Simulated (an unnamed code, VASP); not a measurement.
## SnO2 (Cassiterite) in two plane-wave programs

Wanted: the spread between two codes on one cell, functional and k mesh.

Program: the unnamed code. Level of theory: plane waves, with VASP 6.6.1 beside it; band structure at LDA. Results are calculated unless marked as measured.

**1. The structure**

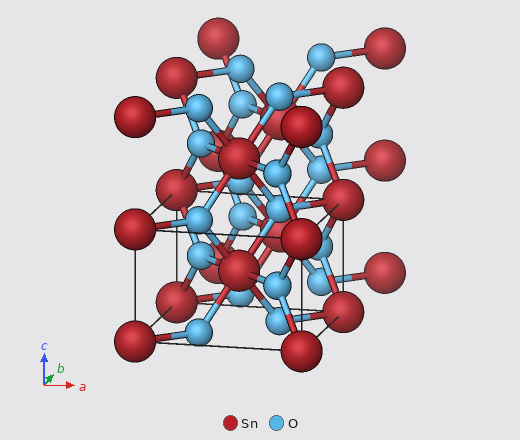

The starting structure, seen slightly off an axis (tin red, oxygen blue). 1×2×2 cells are drawn. Some periodic images of atoms are drawn too.

Coordinates:

```cif
data_structure
_symmetry_space_group_name_H-M 'P 1'
_symmetry_Int_Tables_number 1
_cell_length_a 4.7380
_cell_length_b 4.7380
_cell_length_c 3.1865
_cell_angle_alpha 90.000
_cell_angle_beta 90.000
_cell_angle_gamma 90.000
_cell_volume 71.53
loop_
_atom_site_label
_atom_site_type_symbol
_atom_site_fract_x
_atom_site_fract_y
_atom_site_fract_z
_atom_site_occupancy
Sn1 Sn 0.00000 0.00000 0.00000 1
Sn2 Sn 0.50000 0.50000 0.50000 1
O3 O 0.30592 0.30592 0.00000 1
O4 O 0.19408 0.80592 0.50000 1
O5 O 0.69408 0.69408 0.00000 1
O6 O 0.80592 0.19408 0.50000 1
```

**2. VASP: band structure, LDA**

Levels along a path test the potential and the projectors away from the mesh points.

Lines of VASP's logs that name or quote its potential files are left out.

Input file INCAR:

```
SYSTEM = SnO2
PREC = Accurate
ENCUT = 440
EDIFF = 1E-08
NELM = 100
ISMEAR = 0
SIGMA = 0.01
LREAL = .FALSE.
ALGO = Normal
GGA = CA
NBANDS = 32
LORBIT = 11
LWAVE = .TRUE.
LCHARG = .FALSE.
KPAR = 8
```

Input file POSCAR:

```
SnO2
1.0
    4.7380000000      0.0000000000      0.0000000000
    0.0000000000      4.7380000000      0.0000000000
    0.0000000000      0.0000000000      3.1865000000
Sn O
2 4
Direct
    0.0000000000      0.0000000000      0.0000000000
    0.5000000000      0.5000000000      0.5000000000
    0.3059161555      0.3059161555      0.0000000000
    0.1940838445      0.8059161555      0.5000000000
    0.6940838445      0.6940838445      0.0000000000
    0.8059161555      0.1940838445      0.5000000000
```

Input file KPOINTS:

```
Automatic mesh
0
Gamma
6 6 6
0 0 0
```

Input file KPOINTS_OPT:

```
Line mode
12
Line-mode
Reciprocal
  0.00000000   0.00000000   0.00000000 GAMMA
  0.00000000   0.50000000   0.00000000 X

  0.00000000   0.50000000   0.00000000 X
  0.50000000   0.50000000   0.00000000 M

  0.50000000   0.50000000   0.00000000 M
  0.00000000   0.00000000   0.00000000 GAMMA

  0.00000000   0.00000000   0.00000000 GAMMA
  0.00000000   0.00000000   0.50000000 Z

  0.00000000   0.00000000   0.50000000 Z
  0.00000000   0.50000000   0.50000000 R

  0.00000000   0.50000000   0.50000000 R
  0.50000000   0.50000000   0.50000000 A

  0.50000000   0.50000000   0.50000000 A
  0.00000000   0.00000000   0.50000000 Z

  0.00000000   0.50000000   0.00000000 X
  0.00000000   0.50000000   0.50000000 R

  0.50000000   0.50000000   0.00000000 M
  0.50000000   0.50000000   0.50000000 A
```

PAW data sets: Sn_d_GW and O_GW (LDA family, release 64).

The run is started by

```sh
> mpirun -np 8 vasp_std
```

Numbers of over 12 decimals in the logs are rounded to 6 here.

Output:

```text
[banner, memory and clock lines left out]
running    8 mpi-ranks, on    1 nodes
 distrk:  each k-point on    1 cores,    8 groups
 distr:  one band on    1 cores,    1 groups

 POSCAR found type information on POSCAR SnO
 POSCAR found :  2 types and       6 ions
|                                                                             |
|           W    W    AA    RRRRR   N    N  II  N    N   GGGG   !!!           |
|           W    W   A  A   R    R  NN   N  II  NN   N  G    G  !!!           |
|           W    W  A    A  R    R  N N  N  II  N N  N  G       !!!           |
|           W WW W  AAAAAA  RRRRR   N  N N  II  N  N N  G  GGG   !            |
|           WW  WW  A    A  R   R   N   NN  II  N   NN  G    G                |
|           W    W  A    A  R    R  N    N  II  N    N   GGGG   !!!           |
|                                                                             |
|     For optimal performance we recommend to set                             |
|       NCORE = 2 up to number-of-cores-per-socket                            |
|     NCORE specifies how many cores store one orbital (NPAR=cpu/NCORE).      |
|     This setting can greatly improve the performance of VASP for DFT.       |
|     The default, NCORE=1 might be grossly inefficient on modern             |
|     multi-core architectures or massively parallel machines. Do your        |
|     Unfortunately you need to use the default for GW and RPA                |
|     calculations (for HF NCORE is supported but not extensively tested      |
|     yet).                                                                   |
|                                                                             |

 LDA part: xc-table for (Slater(with rela. corr.)+CA(PZ))
 , standard interpolation
 POSCAR, INCAR and KPOINTS ok, starting setup
 FFT: planning ... GRIDC
 FFT: planning ... GRID_SOFT
 FFT: planning ... GRID
 WAVECAR not read
 entering main loop
       N       E                     dE             d eps       ncg     rms          rms(c)
DAV:   1     0.549648040506E+03    0.54965E+03   -0.19330E+04  4040   0.102E+04
DAV:   2     0.278373788072E+02   -0.52181E+03   -0.50238E+03  5120   0.165E+03
DAV:   3    -0.458156788647E+02   -0.73653E+02   -0.73148E+02  5112   0.343E+02
DAV:   4    -0.485289525611E+02   -0.27133E+01   -0.27064E+01  4184   0.516E+01
DAV:   5    -0.486438728776E+02   -0.11492E+00   -0.11474E+00  4184   0.166E+01    0.295E+01
DAV:   6    -0.424530719981E+02    0.61908E+01   -0.22076E+01  5000   0.301E+02    0.157E+01
DAV:   7    -0.425001821184E+02   -0.47110E-01   -0.26616E+00  4112   0.185E+01    0.129E+01
DAV:   8    -0.426064755380E+02   -0.10629E+00   -0.12275E+00  4664   0.325E+01    0.102E+01
DAV:   9    -0.424224977764E+02    0.18398E+00   -0.69775E-01  4320   0.332E+01    0.877E-01
DAV:  10    -0.424253860766E+02   -0.28883E-02   -0.36207E-02  4272   0.194E+00    0.106E+00
DAV:  11    -0.424248111308E+02    0.57495E-03   -0.20556E-03  4992   0.123E+00    0.314E-01
DAV:  12    -0.424247735231E+02    0.37608E-04   -0.25567E-04  4840   0.530E-01    0.709E-02
DAV:  13    -0.424247701412E+02    0.33820E-05   -0.41518E-05  4880   0.295E-01    0.198E-02
DAV:  14    -0.424247708494E+02   -0.70819E-06   -0.56136E-06  4904   0.289E-02    0.250E-02
DAV:  15    -0.424247704815E+02    0.36787E-06   -0.80237E-07  4264   0.426E-02    0.429E-03
DAV:  16    -0.424247704557E+02    0.25739E-07   -0.11444E-07  3064   0.116E-02    0.142E-03
DAV:  17    -0.424247704673E+02   -0.11550E-07   -0.14466E-07  3456   0.359E-03    0.214E-04
DAV:  18    -0.424247704671E+02    0.23920E-09   -0.17245E-09  2160   0.116E-03
   1 F= -.42424770E+02 E0= -.42424770E+02  d E =-.152113E-27
 Start KPOINTS_OPT (optional k-point list driver)
k-point batch [1-40\108]
       N       E                     dE             ncg
DAV:   1     0.848000530470E+04   -0.16324E+05     3976
DAV:   2    -0.120705933093E+05   -0.20551E+05     5088
DAV:   3    -0.154371412063E+05   -0.33665E+04     5104
DAV:   4    -0.155959138160E+05   -0.15877E+03     4424
DAV:   5    -0.156029388851E+05   -0.70251E+01     3952
DAV:   6    -0.156032589332E+05   -0.32005E+00     4384
DAV:   7    -0.156032808053E+05   -0.21872E-01     3952
DAV:   8    -0.156032814435E+05   -0.63823E-03     4568
DAV:   9    -0.156032814903E+05   -0.46753E-04     3944
DAV:  10    -0.156032814916E+05   -0.12985E-05     3376
DAV:  11    -0.156032814918E+05   -0.18137E-06     2360
DAV:  12    -0.156032814918E+05   -0.77598E-08     2072
[...]
k-point batch [81-108\108]
       N       E                     dE             ncg
DAV:   1     0.281584429303E+05   -0.35190E+05     2792
DAV:   2     0.138677615153E+05   -0.14291E+05     3584
DAV:   3     0.116298095715E+05   -0.22380E+04     3584
DAV:   4     0.115369601208E+05   -0.92849E+02     3200
DAV:   5     0.115337237194E+05   -0.32364E+01     2864
DAV:   6     0.115335462062E+05   -0.17751E+00     3248
DAV:   7     0.115335381720E+05   -0.80343E-02     2792
DAV:   8     0.115335378826E+05   -0.28942E-03     3280
DAV:   9     0.115335378642E+05   -0.18335E-04     2800
DAV:  10     0.115335378638E+05   -0.45666E-06     2544
DAV:  11     0.115335378637E+05   -0.54679E-07     1592
DAV:  12     0.115335378637E+05   -0.16680E-08     1488
 writing wavefunctions
```

Parts of OUTCAR (step 2):

```text
ion  position               nearest neighbor table
   1  0.000  0.000  0.000-   3 2.05   5 2.05   4 2.06   6 2.06   4 2.06   6 2.06
   2  0.500  0.500  0.500-   4 2.05   6 2.05   5 2.06   3 2.06   3 2.06   5 2.06
   3  0.306  0.306  0.000-   1 2.05   2 2.06   2 2.06
   4  0.194  0.806  0.500-   2 2.05   1 2.06   1 2.06
   5  0.694  0.694  0.000-   1 2.05   2 2.06   2 2.06
   6  0.806  0.194  0.500-   2 2.05   1 2.06   1 2.06

  LATTYP: Found a simple tetragonal cell.
 ALAT       =     4.7380000000
 C/A-ratio  =     0.6725411566

 Subroutine GETGRP returns: Found 16 space group operations
 (whereof  8 operations were pure point group operations)

The static configuration has the point symmetry D_2h.
 The point group associated with its full space group is D_4h.

 Found     40 irreducible k-points:

   k-points           NKPTS =     40   k-points in BZ     NKDIM =     40   number of bands    NBANDS=     32

   dimension x,y,z NGX =    32 NGY =   32 NGZ =   24
   dimension x,y,z NGXF=    64 NGYF=   64 NGZF=   48

   ENCUT  =  440.0 eV  32.34 Ry    5.69 a.u.   8.10  8.10  5.45*2*pi/ulx,y,z

   NELECT =      52.0000    total number of electrons

 k-points in reciprocal lattice and weights: Automatic mesh
   0.00000000  0.00000000  0.00000000       0.005
   0.16666667  0.00000000  0.00000000       0.019
   0.33333333  0.00000000  0.00000000       0.019
   0.50000000  0.00000000  0.00000000       0.009
   0.16666667  0.16666667  0.00000000       0.019
   0.33333333  0.16666667  0.00000000       0.037
   0.50000000  0.16666667  0.00000000       0.019
   0.33333333  0.33333333  0.00000000       0.019
   0.50000000  0.33333333  0.00000000       0.019
[...]
0.50000000  0.33333333  0.50000000       0.019
   0.50000000  0.50000000  0.50000000       0.005

 average (electrostatic) potential at core
       1 -75.4353       2 -75.4353       3 -70.8073       4 -70.8073       5 -70.8073
       6 -70.8073

 E-fermi :   4.1650

 k-point     1 :       0.0000    0.0000    0.0000
  band No.  band energies     occupation
    ...
     22       2.8166      2.00000
     23       2.8166      2.00000
     24       3.2827      2.00000
     25       3.2827      2.00000
     26       4.0918      2.00000
     27       5.2312      0.00000
     28      10.0462      0.00000
     29      10.1705      0.00000
     30      10.1705      0.00000
     31      14.1632      0.00000
    ...

 k-point     2 :       0.1667    0.0000    0.0000
  band No.  band energies     occupation
    ...
     22       2.7311      2.00000
     23       2.8236      2.00000
     24       2.8407      2.00000
     25       3.3036      2.00000
     26       3.9475      2.00000
     27       5.9259      0.00000
     28       9.8130      0.00000
     29      10.2888      0.00000
     30      10.4310      0.00000
     31      14.4461      0.00000
    ...

 k-point     3 :       0.3333    0.0000    0.0000
  band No.  band energies     occupation
    ...
     22       2.4090      2.00000
     23       2.8419      2.00000
     24       2.8641      2.00000
     25       3.3559      2.00000
     26       3.6376      2.00000
     27       7.1702      0.00000
     28       9.3038      0.00000
     29      10.6333      0.00000
     30      10.7993      0.00000
     31      14.7969      0.00000
    ...

  Total       -2.0358041     -2.0358041     -1.5857757     -0.0000000      0.0000000      0.0000000
  in kB      -45.5976585    -45.5976585    -35.5179841     -0.0000000      0.0000000      0.0000000
  external PRESSURE =     -42.2377670 kB  Pullay stress =       0.0000000 kB

  energy-cutoff  :      440.00
  volume of cell :       71.53
      direct lattice vectors                 reciprocal lattice vectors
     4.738000000  0.000000000  0.000000000     0.211059519  0.000000000  0.000000000
     0.000000000  4.738000000  0.000000000     0.000000000  0.211059519  0.000000000
     0.000000000  0.000000000  3.186500000     0.000000000  0.000000000  0.313823945

 POSITION                                       TOTAL-FORCE (eV/Angst)
 -----------------------------------------------------------------------------------
      0.00000      0.00000      0.00000         0.000000     -0.000000      0.000000
      2.36900      2.36900      1.59325         0.000000     -0.000000      0.000000
      1.44943      1.44943      0.00000         0.013448      0.013448      0.000000
      0.91957      3.81843      1.59325        -0.013448      0.013448      0.000000
      3.28857      3.28857      0.00000        -0.013448     -0.013448     -0.000000
      3.81843      0.91957      1.59325         0.013448     -0.013448     -0.000000
 -----------------------------------------------------------------------------------
    total drift:                               -0.000000      0.000000      0.000000

  FREE ENERGIE OF THE ION-ELECTRON SYSTEM (eV)
  ---------------------------------------------------
  free  energy   TOTEN  =       -42.4247704671 eV

  energy  without entropy=      -42.4247704671  energy(sigma->0) =      -42.42477047

 total charge
# of ion       s       p       d       f       tot
--------------------------------------------------
    1        0.785   1.009  10.494   0.186  12.475
    2        0.785   1.009  10.494   0.186  12.475
    3        1.531   3.455   0.000   0.000   4.986
    4        1.531   3.455   0.000   0.000   4.986
    5        1.531   3.455   0.000   0.000   4.986
    6        1.531   3.455   0.000   0.000   4.986
--------------------------------------------------
tot          7.695  15.839  20.989   0.372  44.895

[... 3 further parts left out ...]
```

The run ends at a pressure of -4.22 GPa, with forces up to 0.019 eV/Å.

[end of part 1 of 2]

[Lines on the potential files, build, host, timing and source positions are cut from VASP's logs without a mark.]

[Logs are printed without paths, hosts, clocks, repeated set-up lines and the standing remarks that a program may print on its own settings, such as how far it seeks lower states.]

[Hosts, paths, dates, database ids (printed as entryN), source tags and the programs' standing remarks are cut or masked in the printed files.]
